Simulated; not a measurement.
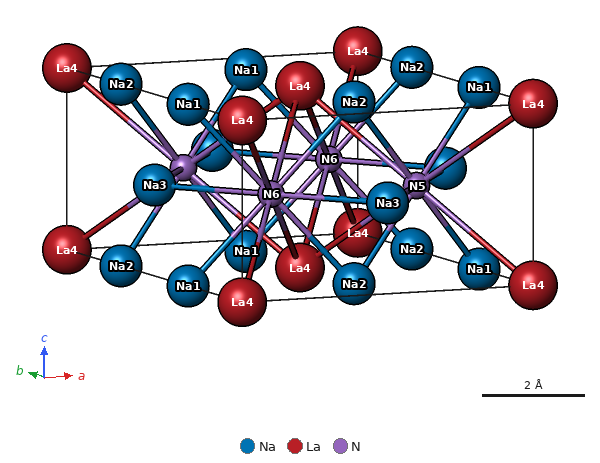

*The starting structure (ball-and-stick view of the cell 2 times as large as that of the calculation, set on its symmetry axes, seen slightly off an axis; atoms are numbered from 1 in the order of the input). An atom can appear more than once, as a periodic image.*

## Geometry relaxation, with input and output: Na3LaN2 (part 1 of 2)

System: Na3LaN2 (6 atoms in the cell).
Method: DFT PBE, scalar-relativistic, plane waves, PAW, no spin polarisation.

The structure was made by a generator, so it may or may not be a known phase. Figures and captions count atoms from 1; the log counts them from 0 in places.

Input
```yaml
crystal:
  lattice:
    - [3.1302710593, -4.288633035, 0.0]
    - [3.1302710593, 4.288633035, 0.0]
    - [0.0, 0.0, 3.6116038247]
  atoms:
    - { symbol: Na, position: [0.6915556845, 0.3084443155, 0.0] }
    - { symbol: Na, position: [0.3084443155, 0.6915556845, 0.0] }
    - { symbol: Na, position: [0.5, 0.5, 0.5] }
    - { symbol: La, position: [0.0, 0.0, 0.0] }
    - { symbol: "N", position: [0.5, 0.0, 0.5] }
    - { symbol: "N", position: [0.0, 0.5, 0.5] }
basis:
  ecutwfc: 420
kpoints:
  mp_grid: { grid: [8, 8, 10] }
hamiltonian:
  xc: pbe
scf:
  occupations: { method: gaussian, width: 0.1 }
output:
  forces: true
  stress: true
  eigenvalues: true
  write_density: true
  write_potential: true
  elf: true
  volumetric_format: npy
relax:
  adjacent_minimum: "off"
  f_tol: 0.01
  max_steps: 80
  cell: { stress_tol: 0.05 }
```

Hardware: 1 thread of Intel Xeon @ 2.50GHz (Skylake/Cascade Lake), 189 GiB of memory available, shared host.

Launch command:
```bash
dft run input.yaml --threads 1 --pin off --max-ram 2560MiB --backend cpu --events-out ev --progress --plain --runs-dir out
```

What the program printed
```
Engine: dft, x86_64-unknown-linux-gnu
Pseudopotentials: kind: paw
Pseudopotential: Na, paw, valence charge 9, recommended cutoff 420 eV (normal), Na.paw
Pseudopotential: La, paw, valence charge 11, recommended cutoff 420 eV (normal), La.paw
Pseudopotential: N, paw, valence charge 5, recommended cutoff 420 eV (normal), N.paw
Functional definition: PBE
  parameter kappa = 0.804
  parameter beta = 0.06672455060314922
  exchange = pbe_x(kappa = kappa, mu = beta*pi^2/3)
  correlation = pbe_c(beta = beta)
Crystal: 6 atoms, lattice volume = 96.969 Å³
Basis set: ecut = 420 eV, 1857 PW (Γ), exchange–correlation on 72×72×50 points (8 copies of the dense FFT grid, shifted against one another)
Bands: 30, of which v1, the nominal top of the filled ones, is band 24 counted from 1 (23 counted from 0)
Symmetry: 8 space group operations
Space group: Cmmm (ITA 65), of the structure as read, at distance tolerance 4.6e-5 Å
k-points: 126 of 640
Non-local potential: Na, projectors of the file, l = 0: 3, l = 1: 2, l = 2: 1
Non-local potential: La, projectors of the file, l = 0: 3, l = 1: 2, l = 2: 2, l = 3: 3
Non-local potential: N, projectors of the file, l = 0: 2, l = 1: 2, l = 2: 1
PAW form: soft (Blöchl's): semilocal exchange-correlation on the pseudo side does not see the compensation charge
PAW one-centre angular grid: Na, 110 points (default); XC on 64 Gauss nodes
PAW one-centre angular grid: La, 590 points (default); XC on 64 Gauss nodes
PAW one-centre angular grid: N, 110 points (default); XC on 64 Gauss nodes
Initial density: superposition of atomic densities (neutral atoms: chi_scale 0, normalization atom), corrected by the library's trained network
Initial wavefunctions: pseudopotential atomic-orbital guess
Functional: x = pbe(κ = 0.804, μ = 0.2195149727645171), c = pbe(β = 0.06672455060314922)
SCF iter   1: F=—  HF=-11473.306585 eV  |F-HF|=—  |Δ(HF+E_count)|=         —  Δρ=5.74e-3  dr2=6.94e-2  ethr=1.77e-3  ⟨swp⟩=4.7  Hψ=14223  notcnv=0
preconditioner: auto → Kerker (q_TF=auto, 2.427 Å⁻¹)  [metal: Δε(μ)=0.020 eV  Ē_g=8.820 eV  σ=0.100 eV  W_gap=0.11  n_scr=26 (ndim 8)  ℏωp=17.7 eV  f_vac=0.000  D(μ)=4.06/eV (n_scr^D=34)]
SCF iter   2: F=—  HF=-11473.299953 eV  |F-HF|=—  |Δ(HF+E_count)|=   6.63e-3  Δρ=3.60e-3  dr2=3.29e-2  ethr=1.45e-4  ⟨swp⟩=1.8  Hψ=4945  notcnv=0  defer=7
SCF iter   3: F=—  HF=-11473.294546 eV  |F-HF|=—  |Δ(HF+E_count)|=   5.41e-3  Δρ=8.83e-4  dr2=1.06e-3  ethr=6.85e-5  ⟨swp⟩=2.5  Hψ=5479  notcnv=0  defer=8
SCF iter   4: F=—  HF=-11473.294325 eV  |F-HF|=—  |Δ(HF+E_count)|=   2.21e-4  Δρ=4.02e-4  dr2=2.67e-4  ethr=2.20e-6  ⟨swp⟩=2.0  Hψ=5995  notcnv=0  defer=7
SCF iter   5: F=—  HF=-11473.294297 eV  |F-HF|=—  |Δ(HF+E_count)|=   2.85e-5  Δρ=1.44e-4  dr2=3.91e-5  ethr=5.57e-7  ⟨swp⟩=2.0  Hψ=4664  notcnv=0  defer=7
SCF iter   6: F=—  HF=-11473.294269 eV  |F-HF|=—  |Δ(HF+E_count)|=   2.82e-5  Δρ=5.07e-5  dr2=4.66e-6  ethr=8.15e-8  ⟨swp⟩=2.1  Hψ=5347  notcnv=0  defer=74
SCF iter   7: F=—  HF=-11473.294268 eV  |F-HF|=—  |Δ(HF+E_count)|=   3.03e-7  Δρ=1.38e-5  dr2=3.44e-7  ethr=9.71e-9  ⟨swp⟩=2.3  Hψ=5829  notcnv=0  defer=74
SCF iter   8: F=-11473.294268 eV  HF=-11473.294268 eV  |F-HF|=3.93e-8  |Δ(HF+E_count)|=   4.16e-8  Δρ=7.12e-6  dr2=5.29e-8  ethr=2.08e-10  ⟨swp⟩=10.6  Hψ=27164  notcnv=0
SCF 1 converged in 8 iterations: F = -11473.294268 eV  dr2 = 5.29e-8
  Residual-converged pass: ⟨swp⟩=1.0  Hψ=4285  notcnv=0  max |occ|·‖R‖ = 7.1e-9 eV (tolerance 1.0e-8 eV)  dr2=5.29e-8  dr2_onsite=1.72e-8  max |Δocc| = 1.5e-10
  greatest PAW one-centre occupation: 1.002 electrons in one spin orbital (limit 2), on the Na atom at site 1 (counted from 0), in its partial waves of l = 1
relax step   1: F+E_penalty+E_count = -11473.29426814 eV  Δ(F+E_penalty+E_count) = +0.000e0 eV  max|allowed force component| = 1.086e-2 eV/Å  Δτ_max = 0.0000 Å  P = +0.112 GPa  Ω = 96.969 Å³  (8 SCF iters, dr2 threshold 1.00e-7 eV, accepted)
Crystal: 6 atoms, lattice volume = 96.749 Å³
Basis set: ecut = 420 eV, 1853 PW (Γ), exchange–correlation on 72×72×50 points (8 copies of the dense FFT grid, shifted against one another)
Initial density: handed on by an earlier stage of this run
Initial wavefunctions: those handed on with the density
iter 1 solved again at ethr=3.87e-5 eV; its pass at ethr=3.10e-3 eV (dr2=1.86e-2 eV) is discarded
SCF iter   1: F=—  HF=-11473.298330 eV  |F-HF|=—  |Δ(HF+E_count)|=         —  Δρ=3.48e-3  dr2=1.86e-2  ethr=3.87e-5  ⟨swp⟩=1.0  Hψ=20839  notcnv=0
preconditioner: auto → Kerker (q_TF=auto, 2.427 Å⁻¹)  [metal: Δε(μ)=0.024 eV  Ē_g=5.282 eV  σ=0.100 eV  W_gap=0.13  n_scr=26 (ndim 8)  ℏωp=15.1 eV  f_vac=0.000  D(μ)=4.10/eV (n_scr^D=34)]
SCF iter   2: F=—  HF=-11473.296533 eV  |F-HF|=—  |Δ(HF+E_count)|=   1.80e-3  Δρ=8.35e-4  dr2=1.75e-3  ethr=3.87e-5  ⟨swp⟩=1.6  Hψ=3889  notcnv=0
SCF iter   3: F=—  HF=-11473.296251 eV  |F-HF|=—  |Δ(HF+E_count)|=   2.82e-4  Δρ=3.76e-4  dr2=4.83e-4  ethr=3.64e-6  ⟨swp⟩=1.6  Hψ=4130  notcnv=0
SCF iter   4: F=—  HF=-11473.296125 eV  |F-HF|=—  |Δ(HF+E_count)|=   1.26e-4  Δρ=1.09e-4  dr2=2.36e-5  ethr=1.01e-6  ⟨swp⟩=2.0  Hψ=5866  notcnv=0
SCF iter   5: F=—  HF=-11473.296120 eV  |F-HF|=—  |Δ(HF+E_count)|=   5.32e-6  Δρ=3.38e-5  dr2=1.89e-6  ethr=4.92e-8  ⟨swp⟩=2.0  Hψ=4871  notcnv=0
SCF iter   6: F=-11473.296120 eV  HF=-11473.296120 eV  |F-HF|=6.30e-8  |Δ(HF+E_count)|=   1.91e-7  Δρ=1.02e-5  dr2=1.73e-7  ethr=1.25e-9  ⟨swp⟩=10.6  Hψ=33420  notcnv=0
SCF 2 converged in 6 iterations: F = -11473.296120 eV  dr2 = 1.73e-7
relax step   2: F+E_penalty+E_count = -11473.29611967 eV  Δ(F+E_penalty+E_count) = -1.852e-3 eV  max|allowed force component| = 3.462e-2 eV/Å  Δτ_max = 0.0052 Å  P = +0.253 GPa  Ω = 96.749 Å³  energy of the carried Pulay correction = +2.581e-4 eV  (6 SCF iters, dr2 threshold 6.00e-7 eV, accepted)
Crystal: 6 atoms, lattice volume = 97.101 Å³
iter 1 solved again at ethr=2.09e-6 eV; its pass at ethr=3.10e-3 eV (dr2=1.00e-3 eV) is discarded
SCF iter   1: F=—  HF=-11473.296571 eV  |F-HF|=—  |Δ(HF+E_count)|=         —  Δρ=8.03e-4  dr2=1.00e-3  ethr=2.09e-6  ⟨swp⟩=2.9  Hψ=20986  notcnv=0
preconditioner: auto → Kerker (q_TF=auto, 2.426 Å⁻¹)  [metal: Δε(μ)=0.001 eV  Ē_g=5.267 eV  σ=0.100 eV  W_gap=0.01  n_scr=26 (ndim 8)  ℏωp=15.1 eV  f_vac=0.000  D(μ)=4.25/eV (n_scr^D=34)]
SCF iter   2: F=—  HF=-11473.296487 eV  |F-HF|=—  |Δ(HF+E_count)|=   8.38e-5  Δρ=1.69e-4  dr2=2.50e-5  ethr=2.09e-6  ⟨swp⟩=2.0  Hψ=4126  notcnv=0
SCF iter   3: F=—  HF=-11473.296468 eV  |F-HF|=—  |Δ(HF+E_count)|=   1.94e-5  Δρ=8.75e-5  dr2=8.05e-6  ethr=5.22e-8  ⟨swp⟩=2.0  Hψ=5623  notcnv=0
SCF iter   4: F=—  HF=-11473.296467 eV  |F-HF|=—  |Δ(HF+E_count)|=   9.18e-7  Δρ=2.13e-5  dr2=6.44e-7  ethr=1.68e-8  ⟨swp⟩=2.6  Hψ=6569  notcnv=0
iter 5 did not close the SCF: its close was put off for the readings that it lacked (scf_convergence_deferred on its scf_iter line)
SCF iter   5: F=-11473.296466 eV  HF=-11473.296467 eV  |F-HF|=8.23e-8  |Δ(HF+E_count)|=   5.21e-8  Δρ=8.15e-6  dr2=9.70e-8  ethr=1.34e-9  ⟨swp⟩=2.4  Hψ=6423  notcnv=0
SCF iter   6: F=-11473.296467 eV  HF=-11473.296467 eV  |F-HF|=9.55e-9  |Δ(HF+E_count)|=   2.35e-8  Δρ=3.16e-6  dr2=1.44e-8  ethr=2.02e-10  ⟨swp⟩=6.3  Hψ=25519  notcnv=0
SCF 3 converged in 6 iterations: F = -11473.296467 eV  dr2 = 1.44e-8
relax step   3: F+E_penalty+E_count = -11473.29646650 eV  Δ(F+E_penalty+E_count) = -3.468e-4 eV  max|allowed force component| = 1.505e-2 eV/Å  Δτ_max = 0.0043 Å  P = +0.100 GPa  Ω = 97.101 Å³  energy of the carried Pulay correction = -1.548e-4 eV  (6 SCF iters, dr2 threshold 3.56e-7 eV, accepted)
Crystal: 6 atoms, lattice volume = 97.433 Å³
Basis set: ecut = 420 eV, 1865 PW (Γ), exchange–correlation on 72×72×50 points (8 copies of the dense FFT grid, shifted against one another)
iter 1 solved again at ethr=4.23e-6 eV; its pass at ethr=3.10e-3 eV (dr2=2.03e-3 eV) is discarded
SCF iter   1: F=—  HF=-11473.296586 eV  |F-HF|=—  |Δ(HF+E_count)|=         —  Δρ=1.14e-3  dr2=2.03e-3  ethr=4.23e-6  ⟨swp⟩=2.8  Hψ=20942  notcnv=0
preconditioner: auto → Kerker (q_TF=auto, 2.425 Å⁻¹)  [metal: Δε(μ)=0.018 eV  Ē_g=5.264 eV  σ=0.100 eV  W_gap=0.10  n_scr=26 (ndim 8)  ℏωp=15.0 eV  f_vac=0.000  D(μ)=4.19/eV (n_scr^D=34)]
SCF iter   2: F=—  HF=-11473.296416 eV  |F-HF|=—  |Δ(HF+E_count)|=   1.70e-4  Δρ=2.11e-4  dr2=4.51e-5  ethr=4.22e-6  ⟨swp⟩=2.0  Hψ=4127  notcnv=0
SCF iter   3: F=—  HF=-11473.296372 eV  |F-HF|=—  |Δ(HF+E_count)|=   4.37e-5  Δρ=1.08e-4  dr2=1.48e-5  ethr=9.39e-8  ⟨swp⟩=2.0  Hψ=5754  notcnv=0
SCF iter   4: F=—  HF=-11473.296371 eV  |F-HF|=—  |Δ(HF+E_count)|=   1.57e-6  Δρ=3.10e-5  dr2=1.12e-6  ethr=3.09e-8  ⟨swp⟩=2.3  Hψ=5843  notcnv=0
SCF iter   5: F=—  HF=-11473.296371 eV  |F-HF|=—  |Δ(HF+E_count)|=   3.62e-8  Δρ=1.02e-5  dr2=1.40e-7  ethr=2.34e-9  ⟨swp⟩=2.2  Hψ=5689  notcnv=0
SCF iter   6: F=-11473.296371 eV  HF=-11473.296371 eV  |F-HF|=1.17e-8  |Δ(HF+E_count)|=   2.34e-8  Δρ=3.56e-6  dr2=1.79e-8  ethr=2.52e-10  ⟨swp⟩=8.0  Hψ=24114  notcnv=0
SCF 4 converged in 6 iterations: F = -11473.296371 eV  dr2 = 1.79e-8
relax step   4: F+E_penalty+E_count = -11473.29637065 eV  Δ(F+E_penalty+E_count) = +9.585e-5 eV  max|allowed force component| = 6.952e-3 eV/Å  Δτ_max = 0.0041 Å  P = -0.030 GPa  Ω = 97.433 Å³  energy of the carried Pulay correction = -5.436e-4 eV  (6 SCF iters, dr2 threshold 1.21e-7 eV, accepted)
Initial wavefunctions: pseudopotential atomic-orbital guess (no wavefunctions were taken with the density)
iter 1 solved again at ethr=3.38e-8 eV; its pass at ethr=3.10e-3 eV (dr2=1.62e-5 eV) is discarded
SCF iter   1: F=—  HF=-11473.296734 eV  |F-HF|=—  |Δ(HF+E_count)|=         —  Δρ=1.95e-4  dr2=9.92e-7  ethr=3.38e-8  ⟨swp⟩=3.4  Hψ=26229  notcnv=0
preconditioner: auto → Kerker (q_TF=auto, 2.425 Å⁻¹)  [metal: Δε(μ)=0.004 eV  Ē_g=5.268 eV  σ=0.100 eV  W_gap=0.02  n_scr=26 (ndim 8)  ℏωp=15.0 eV  f_vac=0.000  D(μ)=4.25/eV (n_scr^D=34)]
SCF iter   2: F=—  HF=-11473.296946 eV  |F-HF|=—  |Δ(HF+E_count)|=   2.12e-4  Δρ=9.93e-5  dr2=3.42e-7  ethr=2.07e-9  ⟨swp⟩=2.0  Hψ=6779  notcnv=0
SCF iter   3: F=—  HF=-11473.297024 eV  |F-HF|=—  |Δ(HF+E_count)|=   7.79e-5  Δρ=2.66e-5  dr2=2.58e-8  ethr=7.12e-10  ⟨swp⟩=2.1  Hψ=5233  notcnv=0
SCF iter   4: F=—  HF=-11473.297030 eV  |F-HF|=—  |Δ(HF+E_count)|=   5.93e-6  Δρ=1.16e-6  dr2=1.50e-9  ethr=5.38e-11  ⟨swp⟩=2.0  Hψ=6438  notcnv=0
SCF iter   5: F=—  HF=-11473.297030 eV  |F-HF|=—  |Δ(HF+E_count)|=  8.73e-11  Δρ=3.62e-7  dr2=2.52e-10  ethr=3.13e-12  ⟨swp⟩=2.5  Hψ=6037  notcnv=0
SCF iter   6: F=-11473.297030 eV  HF=-11473.297030 eV  |F-HF|=2.36e-11  |Δ(HF+E_count)|=  1.82e-11  Δρ=1.66e-7  dr2=3.21e-11  ethr=1.00e-12  ⟨swp⟩=5.9  Hψ=17686  notcnv=0
SCF 5 converged in 6 iterations: F = -11473.297030 eV  dr2 = 3.21e-11
relax step   5: F+E_penalty+E_count = -11473.29703028 eV  Δ(F+E_penalty+E_count) = -6.596e-4 eV  max|allowed force component| = 6.954e-3 eV/Å  Δτ_max = 0.0000 Å  P = -0.021 GPa  Ω = 97.433 Å³  stress off target by 5.99e-2 GPa  SCF on the basis re-selected at this cell (its energy is not comparable with the rows above)  (6 SCF iters)
basis re-selected at this cell: Δ(F+E_penalty+E_count) = -6.596e-4 eV, ΔP = +0.009 GPa vs the last step (what re-selecting the basis moved, of the pressure what is left beyond the Pulay correction that the steps carried, after the strain that the cell walked since its last selection, with what the two solves' SCF thresholds leave and, on support functions, any second-order correction that the steps lacked; it is no measure of the basis error at this ecutwfc). This SCF's stress stands 5.99e-2 GPa from its target on what of the cell is left free (relax.cell.stress_tol is 5.00e-2 GPa) and its largest allowed force component is 6.95e-3 eV/Å (relax.f_tol is 1.00e-2 eV/Å): not within both, so this SCF does not close the relaxation
Crystal: 6 atoms, lattice volume = 97.425 Å³
iter 1 solved again at ethr=3.45e-7 eV; its pass at ethr=3.10e-3 eV (dr2=1.66e-4 eV) is discarded
SCF iter   1: F=—  HF=-11473.297104 eV  |F-HF|=—  |Δ(HF+E_count)|=         —  Δρ=3.42e-4  dr2=1.62e-4  ethr=3.45e-7  ⟨swp⟩=3.0  Hψ=20524  notcnv=0
preconditioner: auto → Kerker (q_TF=auto, 2.425 Å⁻¹)  [metal: Δε(μ)=0.008 eV  Ē_g=5.266 eV  σ=0.100 eV  W_gap=0.05  n_scr=26 (ndim 8)  ℏωp=15.0 eV  f_vac=0.000  D(μ)=4.21/eV (n_scr^D=34)]
SCF iter   2: F=—  HF=-11473.297090 eV  |F-HF|=—  |Δ(HF+E_count)|=   1.33e-5  Δρ=8.58e-5  dr2=8.54e-6  ethr=3.38e-7  ⟨swp⟩=1.9  Hψ=4058  notcnv=0
SCF iter   3: F=—  HF=-11473.297054 eV  |F-HF|=—  |Δ(HF+E_count)|=   3.68e-5  Δρ=4.07e-5  dr2=2.81e-6  ethr=1.78e-8  ⟨swp⟩=2.0  Hψ=6192  notcnv=0
SCF iter   4: F=—  HF=-11473.297053 eV  |F-HF|=—  |Δ(HF+E_count)|=   4.39e-7  Δρ=1.29e-5  dr2=1.92e-7  ethr=5.86e-9  ⟨swp⟩=2.1  Hψ=4836  notcnv=0
SCF iter   5: F=—  HF=-11473.297053 eV  |F-HF|=—  |Δ(HF+E_count)|=   2.16e-8  Δρ=3.59e-6  dr2=1.66e-8  ethr=3.99e-10  ⟨swp⟩=2.0  Hψ=6102  notcnv=0
SCF iter   6: F=-11473.297053 eV  HF=-11473.297053 eV  |F-HF|=1.67e-9  |Δ(HF+E_count)|=   3.83e-9  Δρ=1.47e-6  dr2=2.98e-9  ethr=1.87e-11  ⟨swp⟩=7.1  Hψ=21672  notcnv=0
SCF 6 converged in 6 iterations: F = -11473.297053 eV  dr2 = 2.98e-9
relax step   6: F+E_penalty+E_count = -11473.29705315 eV  Δ(F+E_penalty+E_count) = -2.287e-5 eV  max|allowed force component| = 5.057e-3 eV/Å  Δτ_max = 0.0015 Å  P = -0.005 GPa  Ω = 97.425 Å³  energy of the carried Pulay correction = +6.562e-6 eV  (6 SCF iters, dr2 threshold 8.96e-9 eV, accepted)
iter 1 solved again at ethr=2.99e-8 eV; its pass at ethr=3.10e-3 eV (dr2=1.44e-5 eV) is discarded
SCF iter   1: F=—  HF=-11473.297079 eV  |F-HF|=—  |Δ(HF+E_count)|=         —  Δρ=6.19e-6  dr2=2.40e-8  ethr=2.99e-8  ⟨swp⟩=3.5  Hψ=26449  notcnv=0
preconditioner: auto → Kerker (q_TF=auto, 2.425 Å⁻¹)  [metal: Δε(μ)=0.007 eV  Ē_g=5.269 eV  σ=0.100 eV  W_gap=0.04  n_scr=26 (ndim 8)  ℏωp=15.0 eV  f_vac=0.000  D(μ)=4.23/eV (n_scr^D=34)]
SCF iter   2: F=—  HF=-11473.297045 eV  |F-HF|=—  |Δ(HF+E_count)|=   3.44e-5  Δρ=4.51e-6  dr2=2.30e-8  ethr=5.00e-11  ⟨swp⟩=3.0  Hψ=9262  notcnv=0
SCF iter   3: F=—  HF=-11473.297045 eV  |F-HF|=—  |Δ(HF+E_count)|=   1.20e-9  Δρ=2.78e-6  dr2=7.44e-9  ethr=4.79e-11  ⟨swp⟩=1.0  Hψ=3780  notcnv=0
SCF iter   4: F=—  HF=-11473.297045 eV  |F-HF|=—  |Δ(HF+E_count)|=   2.87e-9  Δρ=5.84e-7  dr2=4.14e-10  ethr=1.55e-11  ⟨swp⟩=2.0  Hψ=4900  notcnv=0
SCF iter   5: F=—  HF=-11473.297045 eV  |F-HF|=—  |Δ(HF+E_count)|=  8.37e-11  Δρ=2.80e-7  dr2=6.46e-11  ethr=1.00e-12  ⟨swp⟩=2.1  Hψ=6225  notcnv=0
SCF iter   6: F=-11473.297045 eV  HF=-11473.297045 eV  |F-HF|=1.82e-12  |Δ(HF+E_count)|=  2.00e-11  Δρ=1.48e-7  dr2=2.18e-11  ethr=1.00e-12  ⟨swp⟩=5.1  Hψ=16241  notcnv=0
SCF 7 converged in 6 iterations: F = -11473.297045 eV  dr2 = 2.18e-11
relax step   7: F+E_penalty+E_count = -11473.29704499 eV  Δ(F+E_penalty+E_count) = +8.166e-6 eV  max|allowed force component| = 5.035e-3 eV/Å  Δτ_max = 0.0000 Å  P = -0.005 GPa  Ω = 97.425 Å³  stress off target by 3.71e-2 GPa  SCF on the basis re-selected at this cell (its energy is not comparable with the rows above)  (6 SCF iters)
```

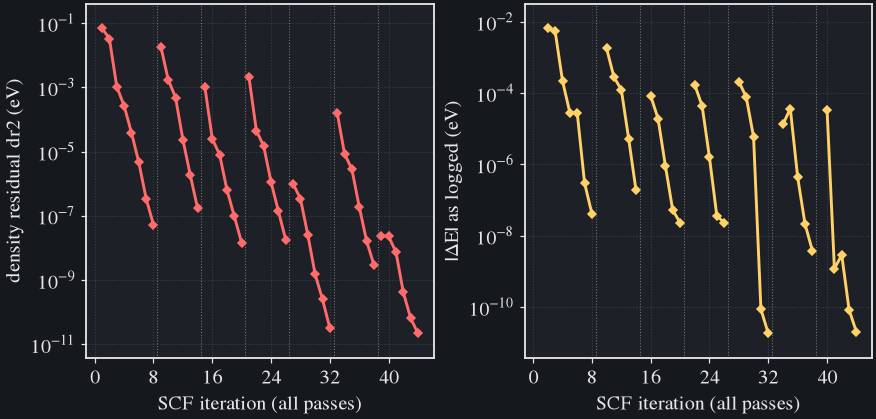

*Convergence of the self-consistent field: density residual dr2 and size of the energy change against the SCF iteration. The dotted lines part the SCF passes of the relaxation: geometry steps, rejected trials and re-solves on a re-selected basis.*

The 7 passes take 6 to 8 iterations each, 44 in all.

Time and hardware: the PBE cell relaxation behind this (6 atoms in its input) took 5.4 min of wall time on one thread of Intel Xeon at 2.5 GHz (Skylake/Cascade Lake). The machine was shared with other jobs. The program was a development build.
